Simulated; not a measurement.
# CaMg3: a listed cell, distorted in several ways

Aim: see how energy, forces, stress and gap of CaMg3 answer to moves of single atoms, random distortions, further strains and shifts, distortions that keep the symmetry. Nothing is relaxed unless a step says so.

Program: an electronic-structure code. Level of theory: DFT PBE, scalar-relativistic, plane waves, PAW. These are calculated values, not measurements.

**1. Starting point**

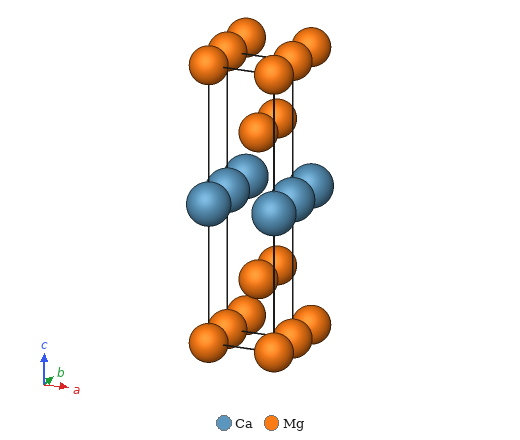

Start, viewed slightly off an axis; calcium blue, magnesium orange. 1×2×1 cells are drawn. Atoms on the faces are drawn again on the opposite ones.

Structure file:

```
CELL_PARAMETERS angstrom
3.40907 0.00000 0.00000
-1.70454 2.95234 0.00000
0.00000 0.00000 10.88068
ATOMIC_POSITIONS crystal
Ca 0.00000 0.00000 0.50000
Mg 0.00000 0.00000 0.00000
Mg 0.66667 0.33333 0.76455
Mg 0.66667 0.33333 0.23545
```

The structure comes from the Materials Project (structure only).

**2. Random moves and strain, cell strained**

What differs from the listed cell: strain xx, yy, zz, yz, xz, xy = +4.3, +4.3, +4.1, -0.2, +0.5, +0.2 %; atoms moved by 0.25 Å root mean square, at most 0.33 Å.

input.yaml

```yaml
crystal:
  lattice:
    - [3.5549826495, 0.0053863373, 0.0170453714]
    - [-1.7728266198, 3.0766321082, -0.0139550003]
    - [0.054403375, -0.020020442, 11.3314613653]
  atoms:
    - { symbol: Ca, position: [0.0245124474, 0.0513422395, 0.5228993146] }
    - { symbol: Mg, position: [0.0711260763, 0.027933728, 0.0035209213] }
    - { symbol: Mg, position: [0.6432283577, 0.3303865198, 0.7569409352] }
    - { symbol: Mg, position: [0.5944664586, 0.2570041727, 0.2166379099] }
basis:
  ecutwfc: 420
kpoints:
  mp_grid: { grid: [12, 12, 4] }
hamiltonian:
  xc: pbe
scf:
  occupations: { method: gaussian, width: 0.1 }
output:
  forces: true
  stress: true
  eigenvalues: true
  populations: true
```

The log of the run (excerpt; [...] marks lines left out):

```text
Warning: RAYON_NUM_THREADS=1 ignored (pool sized by the plan → 1); use --threads N
[...]
Pseudopotentials: kind: paw
Pseudopotential: Ca, paw, valence charge 10, recommended cutoff 420 eV (normal), Ca.paw
Pseudopotential: Mg, paw, valence charge 10, recommended cutoff 420 eV (normal), Mg.paw
Functional definition: PBE
[...]
Crystal: 4 atoms, lattice volume = 124.041 Å³
Basis set: ecut = 420 eV, 2397 PW (Γ), exchange–correlation on 48×48×160 points (8 copies of the dense FFT grid, shifted against one another)
Bands: 24, of which v1, the nominal top of the filled ones, is band 20 counted from 1 (19 counted from 0)
Symmetry: 1 space group operations
Space group: P1 (ITA 1), of the structure as read, at distance tolerance 5.0e-5 Å
k-points: 292 of 576 (time reversal used)
[...]
SCF iter   1: F=—  HF=-7587.664710 eV  |F-HF|=—  |Δ(HF+E_count)|=         —  Δρ=3.81e-3  dr2=4.35e-1  ethr=1.77e-3  ⟨swp⟩=6.9  Hψ=35261  notcnv=0
[...]
SCF iter   7: F=-7587.639692 eV  HF=-7587.639692 eV  |F-HF|=1.94e-8  |Δ(HF+E_count)|=   1.69e-9  Δρ=6.48e-6  dr2=6.81e-8  ethr=2.50e-10  ⟨swp⟩=6.8  Hψ=34982  notcnv=0
[...]
SCF converged after 7 iterations
Free energy (F): -7587.639692 eV
[...]
E sigma→0 (E₀):  -7587.632529 eV
Entropy (-TS):   -0.014327 eV (-3.582 meV/atom)
Fermi energy:    4.463245 eV
[...]
--- Forces (eV/Å), atoms counted from 1 ---
  atom   1  Ca    -0.04305094    -0.09782830    -0.56869843
  atom   2  Mg    -0.26284378    -0.15401319    -0.41606263
  atom   3  Mg     0.08408749     0.10014684     0.48015498
  atom   4  Mg     0.22180931     0.15169361     0.50462627
[...]
--- Stress (GPa, compression-positive) ---
       -0.795781       0.258818       0.456027
        0.258818      -1.999830       0.473974
        0.456027       0.473974      -1.869203
  P = ⅓ Tr σ = -1.5549 GPa (-15.549 kbar)
--- Band table (eV; the first three rows and the last of 292) ---
  k-point 0: bands = ["-71.8607", "-71.7910", "-71.6584", "-38.6184", "-38.6138", "-38.6110", "-38.5461", "-38.5451", "-38.5391", "-38.4157", "-38.4128", "-38.4058", "-37.2281", "-18.2249", "-18.1232", "-18.1095", "-1.2697", "-0.1389", "0.7091", "3.4442", "3.7242", "6.8627", "7.1234", "7.1523"]
[...]
--- Löwdin populations: 4 sites ---
  site symbol       q [e]
     0     Ca      9.3683
     1     Mg      9.5374
     2     Mg      9.5549
     3     Mg      9.5269
  spilling = 0.050311 (of n_electrons = 40.000000)
```

Run time: 29 s. Hardware: 1 thread of an x86-64 CPU, shared host; peak memory 0.85 GiB.

Per atom:

```
atom  Löwdin electrons
 Ca1              9.37
 Mg2              9.54
 Mg3              9.55
 Mg4              9.53
```

The Löwdin counts miss 2.01 of the 40 electrons, which the atomic orbitals do not span, so they are no charges.

**3. One atom moved**

What differs from the listed cell: atom 2 (Mg) moved by 0.38 Å.

input.yaml

```yaml
crystal:
  lattice:
    - [3.4090742707, 0.0, 0.0]
    - [-1.7045371354, 2.9523449218, 0.0]
    - [0.0, 0.0, 10.880675]
  atoms:
    - { symbol: Ca, position: [0.0, 0.0, 0.5] }
    - { symbol: Mg, position: [0.122949207, 0.0374312633, -0.0042616841] }
    - { symbol: Mg, position: [0.66666667, 0.33333333, 0.764548] }
    - { symbol: Mg, position: [0.66666667, 0.33333333, 0.235452] }
basis:
  ecutwfc: 420
kpoints:
  mp_grid: { grid: [12, 12, 4] }
hamiltonian:
  xc: pbe
scf:
  occupations: { method: gaussian, width: 0.1 }
output:
  forces: true
  stress: true
  eigenvalues: true
```

The log of the run (excerpt; [...] marks lines left out):

```text
Warning: RAYON_NUM_THREADS=1 ignored (pool sized by the plan → 1); use --threads N
[...]
Pseudopotentials: kind: paw
Pseudopotential: Ca, paw, valence charge 10, recommended cutoff 420 eV (normal), Ca.paw
Pseudopotential: Mg, paw, valence charge 10, recommended cutoff 420 eV (normal), Mg.paw
Functional definition: PBE
[...]
Crystal: 4 atoms, lattice volume = 109.511 Å³
Basis set: ecut = 420 eV, 2137 PW (Γ), exchange–correlation on 48×48×150 points (8 copies of the dense FFT grid, shifted against one another)
Bands: 24, of which v1, the nominal top of the filled ones, is band 20 counted from 1 (19 counted from 0)
Symmetry: 1 space group operations
Space group: P1 (ITA 1), of the structure as read, at distance tolerance 4.8e-5 Å
k-points: 292 of 576 (time reversal used)
[...]
SCF iter   1: F=—  HF=-7587.951703 eV  |F-HF|=—  |Δ(HF+E_count)|=         —  Δρ=5.40e-3  dr2=7.26e-1  ethr=1.77e-3  ⟨swp⟩=6.7  Hψ=34439  notcnv=0
[...]
SCF iter   8: F=-7587.906670 eV  HF=-7587.906670 eV  |F-HF|=7.33e-10  |Δ(HF+E_count)|=   5.45e-9  Δρ=8.08e-7  dr2=1.29e-9  ethr=2.50e-10  ⟨swp⟩=3.1  Hψ=20009  notcnv=0
[...]
SCF converged after 8 iterations
Free energy (F): -7587.906670 eV
[...]
E sigma→0 (E₀):  -7587.898129 eV
Entropy (-TS):   -0.017083 eV (-4.271 meV/atom)
Fermi energy:    5.367095 eV
[...]
--- Forces (eV/Å), atoms counted from 1 ---
  atom   1  Ca     0.00349727     0.00142541     0.00001454
  atom   2  Mg    -0.27915785    -0.14632822     0.12314278
  atom   3  Mg     0.15399646     0.08099501    -0.09693598
  atom   4  Mg     0.12166448     0.06390805    -0.02621785
[...]
--- Stress (GPa, compression-positive) ---
        0.900640       0.336380      -0.102969
        0.336380       0.753204      -0.054437
       -0.102969      -0.054437      -0.406606
  P = ⅓ Tr σ = 0.4157 GPa (4.157 kbar)
--- Band table (eV; the first three rows and the last of 292) ---
[... band rows left out ...]
[...]
```

It took 22 s on 1 thread of an x86-64 CPU, shared host; peak memory 0.88 GiB.

**4. A change within a subgroup**

What differs from the listed cell: strain xx, yy, zz, yz, xz, xy = +1.6, +1.7, -4.3, -1.7, +1.0, -0.1 %; atoms moved by 0.15 Å root mean square, at most 0.25 Å.

input.yaml

```yaml
crystal:
  lattice:
    - [3.4651535425, -0.0029318039, 0.0333407464]
    - [-1.7351157879, 3.0052997192, -0.0666535727]
    - [0.1064130015, -0.1842098278, 10.4121531345]
  atoms:
    - { symbol: Ca, position: [0.0843232325, 0.0421616162, 0.5] }
    - { symbol: Mg, position: [-0.0114635708, -0.0057317854, 0.0] }
    - { symbol: Mg, position: [0.6302368392, 0.3141404568, 0.7685117589] }
    - { symbol: Mg, position: [0.6302368392, 0.3160963724, 0.2314882411] }
basis:
  ecutwfc: 420
kpoints:
  mp_grid: { grid: [12, 12, 4] }
hamiltonian:
  xc: pbe
scf:
  occupations: { method: gaussian, width: 0.1 }
output:
  forces: true
  stress: true
  eigenvalues: true
  populations: true
```

The log of the run (excerpt; [...] marks lines left out):

```text
Warning: 1 symmetry operations that the atoms keep within the bar at which the run's group was sought (crystal.symmetry.tolerance 1.0e-5, or twice it) were not taken beside the 1 unitary ones that the detection took (of a slab, those that keep its plane). If the more symmetric cell is [...]
Warning: RAYON_NUM_THREADS=1 ignored (pool sized by the plan → 1); use --threads N
[...]
Pseudopotentials: kind: paw
Pseudopotential: Ca, paw, valence charge 10, recommended cutoff 420 eV (normal), Ca.paw
Pseudopotential: Mg, paw, valence charge 10, recommended cutoff 420 eV (normal), Mg.paw
Functional definition: PBE
[...]
Crystal: 4 atoms, lattice volume = 108.335 Å³
Basis set: ecut = 420 eV, 2111 PW (Γ), exchange–correlation on 48×48×144 points (8 copies of the dense FFT grid, shifted against one another)
Bands: 24, of which v1, the nominal top of the filled ones, is band 20 counted from 1 (19 counted from 0)
Symmetry: 1 space group operations
Space group: P1 (ITA 1), of the structure as read, at distance tolerance 4.8e-5 Å
[...]
SCF iter   7: F=-7587.903443 eV  HF=-7587.903443 eV  |F-HF|=1.82e-9  |Δ(HF+E_count)|=   1.52e-7  Δρ=2.37e-6  dr2=7.45e-9  ethr=2.50e-10  ⟨swp⟩=4.9  Hψ=29706  notcnv=0
[...]
SCF converged after 7 iterations
Free energy (F): -7587.903443 eV
[...]
E sigma→0 (E₀):  -7587.896722 eV
Entropy (-TS):   -0.013444 eV (-3.361 meV/atom)
Fermi energy:    5.474556 eV
[...]
--- Forces (eV/Å), atoms counted from 1 ---
  atom   1  Ca    -0.28436010    -0.16417441     0.00001877
  atom   2  Mg    -0.05789319    -0.03342591     0.00000433
  atom   3  Mg     0.18621839     0.07266081    -0.03739783
  atom   4  Mg     0.15603442     0.12493937     0.03737443
[...]
--- Stress (GPa, compression-positive) ---
        0.777320       0.835144      -0.175575
        0.835144      -0.186968       0.303718
       -0.175575       0.303718       2.354041
  P = ⅓ Tr σ = 0.9815 GPa (9.815 kbar)
--- Band table (eV; the first three rows and the last of 292) ---
[... band rows left out ...]
[...]
--- Löwdin populations: 4 sites ---
  site symbol       q [e]
     0     Ca      9.3642
     1     Mg      9.5271
     2     Mg      9.5238
     3     Mg      9.5238
  spilling = 0.051525 (of n_electrons = 40.000000)
```

Run time: 24 s. Hardware: 1 thread of an x86-64 CPU, shared host; peak memory 0.86 GiB.

By site:

```
atom  Löwdin electrons
 Ca1              9.36
 Mg2              9.53
 Mg3              9.52
 Mg4              9.52
```

The Löwdin counts miss 2.06 of the 40 electrons, which the atomic orbitals do not span, so they are no charges.

(Part 1 of 2 ends here.)
